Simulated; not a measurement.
# How AgCl absorbs light

AgCl (space group Fm3̄m, No. 225); a = 5.448 Å. The program computed the response with PBEsol, for independent particles, on a mesh of 10 × 10 × 10 k-points with the bands interpolated in between, with Gaussian lines of 0.17 eV full width. The curve follows from the dielectric function.

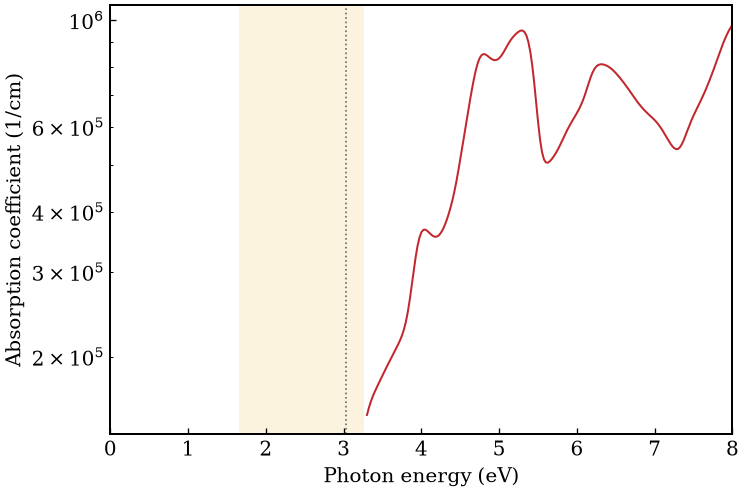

The dotted line marks the smallest vertical gap, 3.04 eV. The absorption curve is drawn from 3.3 eV on, since nearer the gap the width of the lines shapes it. At 4.5 eV the coefficient is 510000 per cm, so the intensity falls to 1/e within 19.4 nm. Visible light is shaded.

The attraction between electron and hole is left out; it would move strength to lower energies. Local fields are left out too. The smallest gap of all, 0.72 eV, is indirect; the weak absorption that sets in there needs phonons and is missing here. PBEsol as a rule gives too small gaps, so direct absorption probably starts at a higher energy in the real crystal.

The run (SCF, optical response and bands, PBEsol, AgCl, 2 atoms, k-mesh 7×7×7, cutoff 420 eV, dense mesh 10×10×10) took 12 s on 4 threads of Arm Neoverse N1, shared host.
